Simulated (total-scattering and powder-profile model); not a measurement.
# When intensities mislead: texture in RbCrCl₃

RbCrCl₃, monoclinic, space group C2/c (No. 15); a = 12.249 Å, b = 7.012 Å, c = 12.750 Å and β = 94.5° (computed by DFT). The lines were simulated for X-rays of 0.8266 Å, once for crystallites that point in all directions alike and once for a sample with a preferred orientation. Lines that stand closer than their width are drawn as one, and each pattern is scaled to its own strongest.

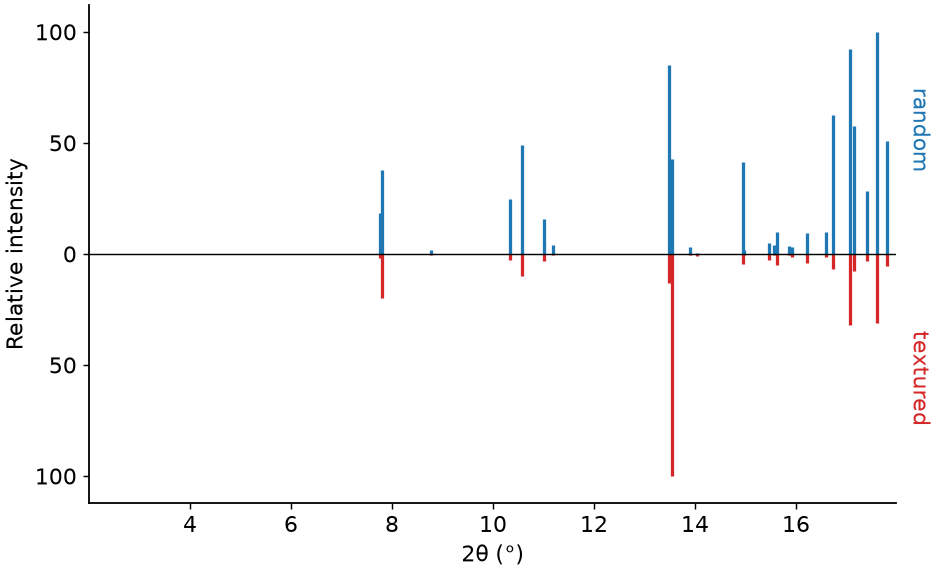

The clearest sign is the peak at 13.5°, (310): 85 % of the strongest in the random powder, 13 % in the textured one. The texture follows the March–Dollase function with parameter 0.5, under 1: crystallites lie mostly with (010) planes parallel to the sample's surface, as plates do, and reflections of planes near to them gain. All lines stay in place. Only the intensities mislead, for instance when they are used to find atomic positions or phase fractions. Whether RbCrCl₃ takes this structure at room conditions isn't tested here.
